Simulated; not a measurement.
# Mg3ZnS4: one candidate of a structure search, part 2 of 2

The task: take a trial cell of Mg3ZnS4 to zero force and stress.

DFT PBE, scalar-relativistic, plane waves, PAW. Earlier steps stand in the parts before.

## Step 4: Final relaxation

The end of the coarse run is made exact in the group found at a tolerance of 0.06 Å and reduced to its primitive cell.

Contents of input.yaml:

```yaml
crystal:
  lattice:
    - [5.6343215038, 0.0, 0.0]
    - [0.0, 5.6343215038, 0.0]
    - [0.0, 0.0, 5.6343215038]
  atoms:
    - { symbol: Mg, position: [0.0, 0.0, 0.5] }
    - { symbol: Mg, position: [0.0, 0.5, 0.0] }
    - { symbol: Mg, position: [0.5, 0.0, 0.0] }
    - { symbol: Zn, position: [0.5, 0.5, 0.5] }
    - { symbol: S, position: [0.2552427187, 0.2552427187, 0.2552427187] }
    - { symbol: S, position: [0.2552427187, 0.7447572813, 0.7447572813] }
    - { symbol: S, position: [0.7447572813, 0.2552427187, 0.7447572813] }
    - { symbol: S, position: [0.7447572813, 0.7447572813, 0.2552427187] }
basis:
  ecutwfc: 420
kpoints:
  mp_grid: { grid: [4, 4, 4] }
hamiltonian:
  xc: pbe
scf:
  occupations: { method: gaussian, width: 0.02 }
output:
  forces: true
  stress: true
  eigenvalues: true
  write_density: true
  write_potential: true
  elf: true
  volumetric_format: npy
relax:
  adjacent_minimum: "off"
  f_tol: 0.01
  max_steps: 80
  cell: { stress_tol: 0.05 }
```

On the command line:

```sh
> dft run input.yaml --threads 1 --pin off --max-ram 2560MiB --backend cpu --events-out ev --progress --plain --runs-dir out
```

Log:

```text
Warning: RAYON_NUM_THREADS=1 ignored (pool sized by the plan → 1); use --threads N
Engine: dft, x86_64-unknown-linux-gnu
Pseudopotentials: kind: paw
Pseudopotential: Mg, paw, valence charge 10, recommended cutoff 420 eV (normal), Mg.paw
Pseudopotential: Zn, paw, valence charge 12, recommended cutoff 420 eV (normal), Zn.paw
Pseudopotential: S, paw, valence charge 6, recommended cutoff 420 eV (normal), S.paw
Functional definition: PBE
  parameter kappa = 0.804
  parameter beta = 0.06672455060314922
  exchange = pbe_x(kappa = kappa, mu = beta*pi^2/3)
  correlation = pbe_c(beta = beta)
Crystal: 8 atoms, lattice volume = 178.865 Å³
Basis set: ecut = 420 eV, 3431 PW (Γ), exchange–correlation on 80×80×80 points (8 copies of the dense FFT grid, shifted against one another)
Bands: 41, of which v1, the nominal top of the filled ones, is band 33 counted from 1 (32 counted from 0)
Symmetry: 24 space group operations
Space group: P-43m (ITA 215), of the structure as read, at distance tolerance 5.6e-5 Å
k-points: 10 of 64 (time reversal used)
Non-local potential: Mg, projectors of the file, l = 0: 3, l = 1: 2, l = 2: 1
Non-local potential: Zn, projectors of the file, l = 0: 2, l = 1: 2, l = 2: 3, l = 3: 1
Non-local potential: S, projectors of the file, l = 0: 2, l = 1: 2, l = 2: 2
PAW form: soft (Blöchl's): semilocal exchange-correlation on the pseudo side does not see the compensation charge
PAW one-centre angular grid: Mg, 110 points (default); XC on 64 Gauss nodes
PAW one-centre angular grid: Zn, 590 points (default); XC on 64 Gauss nodes
PAW one-centre angular grid: S, 110 points (default); XC on 64 Gauss nodes
Initial density: superposition of atomic densities (neutral atoms: chi_scale 0, normalization atom), corrected by the library's trained network
Initial wavefunctions: pseudopotential atomic-orbital guess
Functional: x = pbe(κ = 0.804, μ = 0.2195149727645171), c = pbe(β = 0.06672455060314922)
SCF iter   1: F=—  HF=-12708.823193 eV  |F-HF|=—  |Δ(HF+E_count)|=         —  Δρ=5.58e-4  dr2=1.27e-3  ethr=1.77e-3  ⟨swp⟩=9.1  Hψ=1928  notcnv=0
preconditioner: auto → Resta (q_TF=auto, 2.311 Å⁻¹)  ε∞=4.2  [insulator: Δε(μ)=2.877 eV  Ē_g=10.088 eV  σ=0.020 eV  W_gap=1.00  n_scr=32 (ndim 8)  ℏωp=18.0 eV  f_vac=0.024  D(μ)=0.00/eV (n_scr^D=0)  ε∞_Penn≈4.2]
SCF iter   2: F=—  HF=-12708.821376 eV  |F-HF|=—  |Δ(HF+E_count)|=   1.82e-3  Δρ=3.19e-4  dr2=2.27e-4  ethr=1.93e-6  ⟨swp⟩=2.0  Hψ=756  notcnv=0  defer=17
SCF iter   3: F=—  HF=-12708.821346 eV  |F-HF|=—  |Δ(HF+E_count)|=   3.01e-5  Δρ=1.47e-4  dr2=4.32e-5  ethr=3.44e-7  ⟨swp⟩=2.2  Hψ=584  notcnv=0  defer=17
SCF iter   4: F=—  HF=-12708.821431 eV  |F-HF|=—  |Δ(HF+E_count)|=   8.49e-5  Δρ=6.14e-5  dr2=5.39e-6  ethr=6.55e-8  ⟨swp⟩=2.0  Hψ=549  notcnv=0  defer=17
SCF iter   5: F=—  HF=-12708.821439 eV  |F-HF|=—  |Δ(HF+E_count)|=   8.26e-6  Δρ=2.74e-5  dr2=1.57e-6  ethr=8.17e-9  ⟨swp⟩=2.3  Hψ=639  notcnv=0  defer=17
SCF iter   6: F=—  HF=-12708.821444 eV  |F-HF|=—  |Δ(HF+E_count)|=   5.30e-6  Δρ=6.96e-6  dr2=1.46e-7  ethr=2.38e-9  ⟨swp⟩=2.0  Hψ=589  notcnv=0  defer=17
SCF iter   7: F=-12708.821445 eV  HF=-12708.821445 eV  |F-HF|=6.70e-9  |Δ(HF+E_count)|=   3.87e-7  Δρ=1.67e-6  dr2=6.43e-9  ethr=1.52e-10  ⟨swp⟩=12.8  Hψ=2791  notcnv=0
SCF 1 converged in 7 iterations: F = -12708.821445 eV  dr2 = 6.43e-9
relax step   1: F+E_penalty+E_count = -12708.82144472 eV  Δ(F+E_penalty+E_count) = +0.000e0 eV  max|allowed force component| = 3.578e-2 eV/Å  Δτ_max = 0.0000 Å  P = +0.017 GPa  Ω = 178.865 Å³  (7 SCF iters, dr2 threshold 1.00e-7 eV, accepted)
Crystal: 8 atoms, lattice volume = 178.951 Å³
Initial density: handed on by an earlier stage of this run
Initial wavefunctions: those handed on with the density
iter 1 solved again at ethr=1.34e-7 eV; its pass at ethr=3.10e-3 eV (dr2=8.86e-5 eV) is discarded
SCF iter   1: F=—  HF=-12708.822169 eV  |F-HF|=—  |Δ(HF+E_count)|=         —  Δρ=2.01e-4  dr2=9.61e-5  ethr=1.34e-7  ⟨swp⟩=2.9  Hψ=1689  notcnv=0
preconditioner: auto → Resta (q_TF=auto, 2.310 Å⁻¹)  ε∞=4.2  [insulator: Δε(μ)=2.882 eV  Ē_g=10.080 eV  σ=0.020 eV  W_gap=1.00  n_scr=32 (ndim 8)  ℏωp=18.0 eV  f_vac=0.026  D(μ)=0.00/eV (n_scr^D=0)  ε∞_Penn≈4.2]
SCF iter   2: F=—  HF=-12708.822170 eV  |F-HF|=—  |Δ(HF+E_count)|=   1.92e-7  Δρ=9.88e-5  dr2=2.18e-5  ethr=1.34e-7  ⟨swp⟩=2.4  Hψ=541  notcnv=0
SCF iter   3: F=—  HF=-12708.822162 eV  |F-HF|=—  |Δ(HF+E_count)|=   7.99e-6  Δρ=4.72e-5  dr2=2.52e-6  ethr=3.31e-8  ⟨swp⟩=2.0  Hψ=580  notcnv=0
SCF iter   4: F=—  HF=-12708.822161 eV  |F-HF|=—  |Δ(HF+E_count)|=   1.12e-6  Δρ=1.45e-5  dr2=3.25e-7  ethr=3.82e-9  ⟨swp⟩=2.0  Hψ=578  notcnv=0
SCF iter   5: F=-12708.822161 eV  HF=-12708.822161 eV  |F-HF|=1.51e-8  |Δ(HF+E_count)|=   3.44e-8  Δρ=4.24e-6  dr2=3.27e-8  ethr=1.21e-10  ⟨swp⟩=8.5  Hψ=2524  notcnv=0
SCF 2 converged in 5 iterations: F = -12708.822161 eV  dr2 = 3.27e-8
relax step   2: F+E_penalty+E_count = -12708.82216061 eV  Δ(F+E_penalty+E_count) = -7.159e-4 eV  max|allowed force component| = 1.110e-2 eV/Å  Δτ_max = 0.0044 Å  P = -0.011 GPa  Ω = 178.951 Å³  energy of the carried Pulay correction = -9.150e-6 eV  (5 SCF iters, dr2 threshold 8.00e-8 eV, accepted)
Crystal: 8 atoms, lattice volume = 178.921 Å³
iter 1 solved again at ethr=2.41e-8 eV; its pass at ethr=3.10e-3 eV (dr2=1.59e-5 eV) is discarded
SCF iter   1: F=—  HF=-12708.822258 eV  |F-HF|=—  |Δ(HF+E_count)|=         —  Δρ=9.07e-5  dr2=1.69e-5  ethr=2.41e-8  ⟨swp⟩=2.9  Hψ=1666  notcnv=0
preconditioner: auto → Resta (q_TF=auto, 2.310 Å⁻¹)  ε∞=4.2  [insulator: Δε(μ)=2.883 eV  Ē_g=10.080 eV  σ=0.020 eV  W_gap=1.00  n_scr=32 (ndim 8)  ℏωp=18.0 eV  f_vac=0.026  D(μ)=0.00/eV (n_scr^D=0)  ε∞_Penn≈4.2]
SCF iter   2: F=—  HF=-12708.822246 eV  |F-HF|=—  |Δ(HF+E_count)|=   1.17e-5  Δρ=4.38e-5  dr2=3.95e-6  ethr=2.41e-8  ⟨swp⟩=2.0  Hψ=547  notcnv=0
SCF iter   3: F=—  HF=-12708.822242 eV  |F-HF|=—  |Δ(HF+E_count)|=   4.36e-6  Δρ=2.47e-5  dr2=6.69e-7  ethr=5.98e-9  ⟨swp⟩=2.0  Hψ=580  notcnv=0
SCF iter   4: F=—  HF=-12708.822241 eV  |F-HF|=—  |Δ(HF+E_count)|=   3.20e-7  Δρ=6.04e-6  dr2=6.41e-8  ethr=1.01e-9  ⟨swp⟩=2.0  Hψ=576  notcnv=0
SCF iter   5: F=-12708.822241 eV  HF=-12708.822241 eV  |F-HF|=3.20e-9  |Δ(HF+E_count)|=   1.48e-8  Δρ=1.94e-6  dr2=6.47e-9  ethr=1.17e-11  ⟨swp⟩=6.0  Hψ=2387  notcnv=0
SCF 3 converged in 5 iterations: F = -12708.822241 eV  dr2 = 6.47e-9
relax step   3: F+E_penalty+E_count = -12708.82224132 eV  Δ(F+E_penalty+E_count) = -8.071e-5 eV  max|allowed force component| = 8.094e-5 eV/Å  Δτ_max = 0.0020 Å  P = -0.001 GPa  Ω = 178.921 Å³  energy of the carried Pulay correction = -5.984e-6 eV  (5 SCF iters, dr2 threshold 7.71e-9 eV, accepted)
Initial wavefunctions: pseudopotential atomic-orbital guess (no wavefunctions were taken with the density)
iter 1 solved again at ethr=2.99e-8 eV; its pass at ethr=3.10e-3 eV (dr2=1.97e-5 eV) is discarded
SCF iter   1: F=—  HF=-12708.822252 eV  |F-HF|=—  |Δ(HF+E_count)|=         —  Δρ=2.02e-6  dr2=6.42e-9  ethr=2.99e-8  ⟨swp⟩=3.4  Hψ=3092  notcnv=0
SCF iter   2: F=—  HF=-12708.822241 eV  |F-HF|=—  |Δ(HF+E_count)|=   1.05e-5  Δρ=1.17e-6  dr2=3.04e-9  ethr=9.73e-12  ⟨swp⟩=2.9  Hψ=834  notcnv=0
SCF iter   3: F=—  HF=-12708.822241 eV  |F-HF|=—  |Δ(HF+E_count)|=   1.78e-9  Δρ=4.69e-7  dr2=6.20e-10  ethr=4.61e-12  ⟨swp⟩=2.1  Hψ=540  notcnv=0
SCF iter   4: F=—  HF=-12708.822241 eV  |F-HF|=—  |Δ(HF+E_count)|=  2.55e-10  Δρ=3.13e-7  dr2=9.41e-11  ethr=1.00e-12  ⟨swp⟩=2.0  Hψ=580  notcnv=0
SCF iter   5: F=-12708.822241 eV  HF=-12708.822241 eV  |F-HF|=8.37e-11  |Δ(HF+E_count)|=  7.28e-11  Δρ=2.07e-7  dr2=4.63e-11  ethr=1.00e-12  ⟨swp⟩=6.4  Hψ=1810  notcnv=0
SCF 4 converged in 5 iterations: F = -12708.822241 eV  dr2 = 4.63e-11
relax step   4: F+E_penalty+E_count = -12708.82224132 eV  Δ(F+E_penalty+E_count) = -9.204e-10 eV  max|allowed force component| = 7.828e-5 eV/Å  Δτ_max = 0.0000 Å  P = -0.000 GPa  Ω = 178.921 Å³  stress off target by 4.30e-4 GPa  SCF on the basis re-selected at this cell (its energy is not comparable with the rows above)  (5 SCF iters)
basis re-selected at this cell: Δ(F+E_penalty+E_count) = -9.204e-10 eV, ΔP = +0.000 GPa vs the last step (what re-selecting the basis moved, of the pressure what is left beyond the Pulay correction that the steps carried, after the strain that the cell walked since its last selection, with what the two solves' SCF thresholds leave and, on support functions, any second-order correction that the steps lacked; it is no measure of the basis error at this ecutwfc). This SCF's stress stands 4.30e-4 GPa from its target on what of the cell is left free (relax.cell.stress_tol is 5.00e-2 GPa) and its largest allowed force component is 7.83e-5 eV/Å (relax.f_tol is 1.00e-2 eV/Å): within both
SCF converged after 5 iterations
Free energy (F): -12708.822241 eV
Harris-Foulkes:  -12708.822241 eV  (|F-HF|=8.37e-11)
Internal energy: -12708.822241 eV  (E = F + TS)
E sigma→0 (E₀):  -12708.822241 eV
Fermi energy:    5.009496 eV
--- Per-component energies (eV) ---
  E_band       = -1120.264203
  E_kinetic    = 788.825959
  E_local      = -7783.781157  (includes V_loc(G=0)·N_el)
  E_nonlocal   = 1014.184747
  E_hartree    = 2939.837090
  E_xc         = -614.649478
  E_vxc        = -516.468156  (∫ρ·V_xc dr)
  E_paw        = -5107.675129  (= ΣΔE_a)
  E_vpaw       = -502.699066  (= ΣTr[D̂ρ^β])
  E_aug_tail   = -0.000379  (compensation charges beyond the density's cutoff)
  E_ewald      = -3945.563893
  E_smearing   = -0.000000  (= −TS)
  E_closure    = -0.000000  (closes the sum)
  Σ components = -12708.822241   (vs F -12708.822241, Δ=0.00e0)
--- Forces (eV/Å), atoms counted from 1 ---
  atom   1  Mg    -0.00000000    -0.00000000     0.00000000
  atom   2  Mg    -0.00000000     0.00000000     0.00000000
  atom   3  Mg    -0.00000000     0.00000000     0.00000000
  atom   4  Zn    -0.00000000    -0.00000000     0.00000000
  atom   5  S     -0.00007828    -0.00007828    -0.00007828
  atom   6  S     -0.00007828     0.00007828     0.00007828
  atom   7  S      0.00007828    -0.00007828     0.00007828
  atom   8  S      0.00007828     0.00007828    -0.00007828
  max |Σ_I F_I| component: 4.39e-17 eV/Å
--- Stress (GPa, compression-positive) ---
       -0.000430      -0.000000       0.000000
       -0.000000      -0.000430       0.000000
        0.000000       0.000000      -0.000430
  P = ⅓ Tr σ = -0.0004 GPa (-0.004 kbar)
--- Band table (eV; the first three rows and the last of 10) ---
  k-point 0: bands = ["-70.4347", "-70.4347", "-70.4347", "-37.1993", "-37.1993", "-37.1993", "-37.1858", "-37.1858", "-37.1858", "-37.1855", "-37.1855", "-37.1855", "-8.0753", "-7.1236", "-7.1236", "-7.1236", "-1.6902", "-1.6902", "-1.6902", "-1.6633", "-1.6633", "-0.3253", "0.7177", "0.7177", "2.2106", "2.2106", "2.2106", "2.3447", "2.3447", "2.3447", "3.5679", "3.5679", "3.5679", "6.4509", "7.3544", "7.3544", "7.3544", "8.1852", "9.1838", "9.1838", "11.0969"]
  k-point 1: bands = ["-70.4347", "-70.4347", "-70.4347", "-37.1992", "-37.1992", "-37.1992", "-37.1858", "-37.1858", "-37.1858", "-37.1855", "-37.1855", "-37.1855", "-7.9551", "-7.2800", "-7.1199", "-7.1199", "-1.7460", "-1.6851", "-1.6851", "-1.6541", "-1.6398", "-0.1039", "0.8634", "0.9644", "1.8874", "2.0551", "2.0742", "2.0742", "2.4588", "2.4588", "2.8329", "3.3595", "3.3595", "7.3703", "7.7742", "8.0626", "8.0626", "8.7158", "9.6290", "9.8602", "10.5100"]
  k-point 2: bands = ["-70.4347", "-70.4347", "-70.4347", "-37.1992", "-37.1992", "-37.1992", "-37.1858", "-37.1858", "-37.1858", "-37.1855", "-37.1855", "-37.1855", "-7.6953", "-7.5753", "-7.1163", "-7.1163", "-1.7843", "-1.6797", "-1.6797", "-1.6450", "-1.6255", "0.1633", "1.1204", "1.4551", "1.6293", "1.6655", "1.8989", "1.9307", "1.9307", "2.7207", "2.7207", "3.0306", "3.0306", "8.4353", "8.4420", "9.0727", "9.1215", "9.1215", "9.8081", "10.8644", "11.2113"]
  k-point 9: bands = ["-70.4347", "-70.4347", "-70.4347", "-37.2007", "-37.1985", "-37.1985", "-37.1864", "-37.1864", "-37.1864", "-37.1849", "-37.1849", "-37.1849", "-7.4070", "-7.3423", "-7.3423", "-7.3423", "-1.6877", "-1.6877", "-1.6877", "-1.6069", "-1.6069", "-0.5377", "0.1756", "0.1756", "0.1756", "3.0531", "3.0531", "3.0531", "3.1730", "3.1730", "3.1730", "3.1734", "3.1734", "7.0837", "8.5530", "8.5530", "8.5530", "10.6636", "10.6636", "10.6636", "11.0851"]
--- Relaxed structure (3 steps of the walk, 3 accepted, 1 SCFs on fresh bases) ---
  F+E_penalty+E_count = -12708.82224132 eV   max|allowed force component| = 7.828e-5 eV/Å   (the final SCF, on the basis selected at the relaxed cell)
  cell:  # Å, volume = 178.9208 Å³
    - [5.63490990717483, 9.62964972193618e-35, -2.8888949165808534e-34]
    - [9.62964972193618e-35, 5.63490990717483, -9.62964972193618e-35]
    - [-2.8888949165808534e-34, -9.62964972193618e-35, 5.63490990717483]
  atoms:
    - { symbol: Mg, position: [-2.4053521168304697e-20, -5.291774657027046e-20, 0.5] }
    - { symbol: Mg, position: [-2.4053521168304736e-20, 0.5, -3.3674929635626657e-20] }
    - { symbol: Mg, position: [0.5, -5.29177465702704e-20, -3.36749296356267e-20] }
    - { symbol: Zn, position: [0.5, 0.5, 0.5] }
    - { symbol: S, position: [0.2559035968639557, 0.2559035968639557, 0.2559035968639557] }
    - { symbol: S, position: [0.2559035968639557, 0.7440964031360443, 0.7440964031360443] }
    - { symbol: S, position: [0.7440964031360443, 0.2559035968639557, 0.7440964031360443] }
    - { symbol: S, position: [0.7440964031360443, 0.7440964031360443, 0.2559035968639557] }
```

It took 16 s on 1 thread of Intel Xeon 6975P-C (Granite Rapids), shared host; peak memory 0.46 GiB.

Step by step:

| step | energy from step 1 (eV/cell) | largest force component (eV/Å) | pressure (GPa) | volume (Å³) |
| --- | --- | --- | --- | --- |
| 1 | 0.0000 | 0.0358 | 0.02 | 178.86 |
| 2 | -0.0007 | 0.0111 | -0.01 | 178.95 |
| 3 | -0.0008 | 0.0001 | 0.00 | 178.92 |
| 4 | -0.0008 | 0.0001 | 0.00 | 178.92 |

Step 1 is the start. Step 4 repeats the geometry before it on a plane-wave basis chosen anew for that cell, so its energy need not be comparable with the rows above.

|  | before | after | change |
| --- | --- | --- | --- |
| a (Å) | 5.634 | 5.635 | 0.0 % |
| b (Å) | 5.634 | 5.635 | 0.0 % |
| c (Å) | 5.634 | 5.635 | 0.0 % |
| volume (Å³/atom) | 22.36 | 22.37 | 0.0 % |
| shortest distance (Å) | 2.389 | 2.382 | -0.3 % |
| space group (0.01 Å) | P-43m | P-43m | same |

Forces and stress were held to the start's 24 operations: a distortion of lower symmetry was not tested.

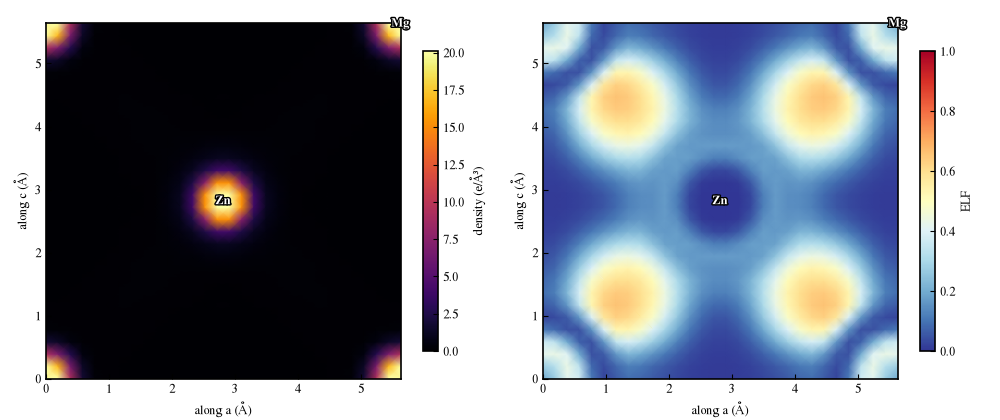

Density (left) and ELF (right) in a lattice plane of the grid's cell (edges 5.63 and 5.63 Å, at 0.500 of the third edge), which holds Mg and Zn. Only atoms in the plane are labelled; the density scale stops at 20.11 e/Å³. Both are smooth fields of the valence electrons: close to the nuclei they are not physical.

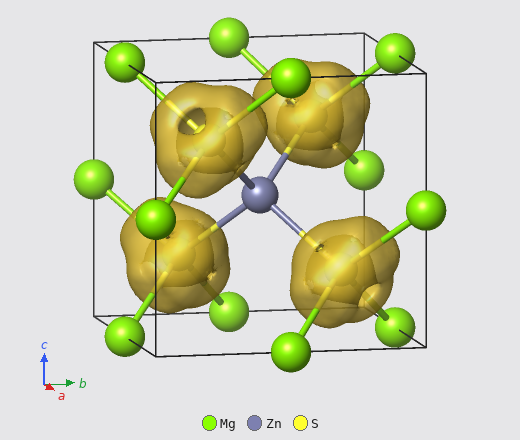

Surface of ELF = 0.82, drawn in one cell.

Outside the cores ELF peaks at 0.91 on the S–Mg line, 0.8 Å from S; 0.88 on the S–Zn line, 0.9 Å from S.

## Step 5: What came out

What follows sums up all 2 parts. Changes of volume or cell count from the first structure of part 1.

| quantity | value |
| --- | --- |
| symmetry at the end (tolerance 0.02 Å) | space group P-43m (No. 215) |
| conventional cell | a = 5.635 Å, b = 5.635 Å, c = 5.635 Å, α = 90.00°, β = 90.00°, γ = 90.00° |
| volume | 22.37 Å³/atom |
| energy over the elements | -1.27 eV/atom |
| gap on the mesh | 2.88 eV |

What this shows: The space group P-43m (No. 215) is kept, and the volume per atom grows by 11.8 % from the first guess. A negative formation energy is needed for stability but isn't enough; other structures and compounds were not set against it here. No finished test with a distortion of lower symmetry is shown, so the end may be a saddle point.
